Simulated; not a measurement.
Single-point calculation, with input and output: Mn₃Ir₃N (part 1 of 3)

The run: single-point calculation of Mn₃Ir₃N (slab, 7 atoms in the cell). Method and program: DFT, PBE, plane waves, norm-conserving potentials, spin-polarised.

The structure derives from an entry of the Crystallography Open Database.

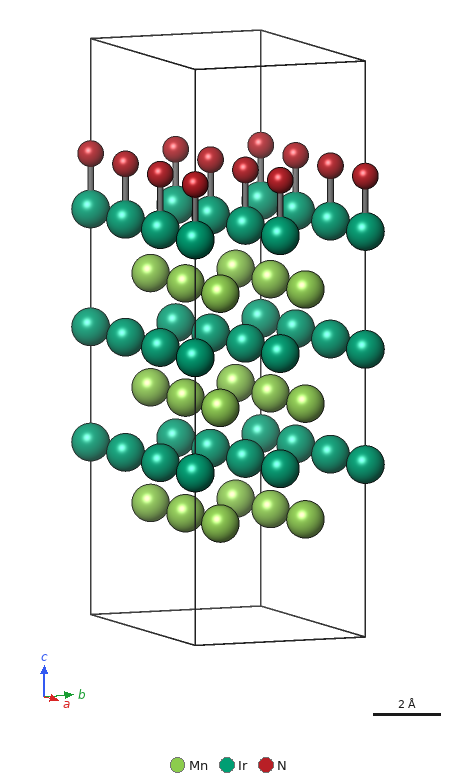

Figure 1. The structure (ball-and-stick view of the 3 × 2 repeat of the cell, with the vacuum cut short, seen slightly off an axis). An atom can appear more than once, as a periodic image.

**Input file**
```yaml
crystal:
  lattice:
    - [2.781668964, 0.0, 0.0]
    - [0.0, 2.781668964, 0.0]
    - [0.0, 0.0, 27.8131234543]
  atoms:
    - { symbol: Mn, position: [0.5, 0.5, 0.3056111268], spin: 4.14 }
    - { symbol: Ir, position: [0.0, 0.0, 0.3689849761], spin: 0.13 }
    - { symbol: Mn, position: [0.5, 0.5, 0.4323588252], spin: 3.06 }
    - { symbol: Ir, position: [0.0, 0.0, 0.4952371181] }
    - { symbol: Mn, position: [0.5, 0.5, 0.557520191], spin: 2.86 }
    - { symbol: Ir, position: [0.0, 0.0, 0.6244211759], spin: 0.12 }
    - { symbol: "N", position: [0.0, 0.0, 0.6851265215], spin: 3.0 }
basis:
  ecutwfc: "600 eV"
kpoints:
  mp_grid: { grid: [10, 10, 1] }
hamiltonian:
  xc: pbe
  pseudopotentials: { kind: nc }
scf:
  occupations: { method: methfessel_paxton, width: 0.2 }
output:
  forces: true
  eigenvalues: true
magnetization:
  spin_polarized: true
efield:
  axis: 3
  dipole_correction: true
  ramp_width: 0.04
```

Run as:
```bash
dft run input.yaml --threads 2 --pin off --max-ram 5120MiB --backend cpu --events-out ev --progress --plain --runs-dir out
```

**Log**
```
Warning: basis.ecutwfc = 600 eV is below the records' recommended 1306.14654 eV, and the density's cutoff is lower with it unless basis.ecutrho_ratio is high enough to keep the records' density cutoff: compare with a run at a higher cutoff
Engine: dft, x86_64-unknown-linux-gnu
Pseudopotentials: kind: nc
Pseudopotential: Mn, nc, valence charge 15, recommended cutoff 1306.14654 eV (normal), Mn.nc.paw
Pseudopotential: Ir, nc, valence charge 17, recommended cutoff 925.187132 eV (normal), Ir.nc.paw
Pseudopotential: N, nc, valence charge 5, recommended cutoff 1240 eV (normal), N.nc.paw
Functional definition: PBE
  parameter kappa = 0.804
  parameter beta = 0.06672455060314922
  exchange = pbe_x(kappa = kappa, mu = beta*pi^2/3)
  correlation = pbe_c(beta = beta)
Crystal: 7 atoms, lattice volume = 215.209 Å³
Basis set: ecut = 600 eV, 7231 PW (Γ), exchange–correlation on 48×48×450 points (8 copies of the dense FFT grid, shifted against one another)
Bands: 69, of which v1, the nominal top of the filled ones, is band 51 counted from 1 (50 counted from 0)
Symmetry: 8 space group operations
k-points: 21 of 100
Non-local potential: Mn, projectors of the file, l = 0: 2, l = 1: 2, l = 2: 2
Non-local potential: Ir, projectors of the file, l = 0: 2, l = 1: 2, l = 2: 2, l = 3: 2
Non-local potential: N, projectors of the file, l = 0: 2, l = 1: 2
Initial density: superposition of atomic densities (neutral atoms: chi_scale 0, normalization atom)
Starting moments: Σ|m| = 13.31 μB on 6 of 7 sites
Initial wavefunctions: pseudopotential atomic-orbital guess
Functional: x = pbe(κ = 0.804, μ = 0.2195149727645171), c = pbe(β = 0.06672455060314922)
```

Run time: the run behind this (7 atoms in its input) took 48 s on 2 threads of Intel Xeon 6975P-C (Granite Rapids), with a peak memory of 0.91 GiB. The host was shared with other jobs. The program was a development build.
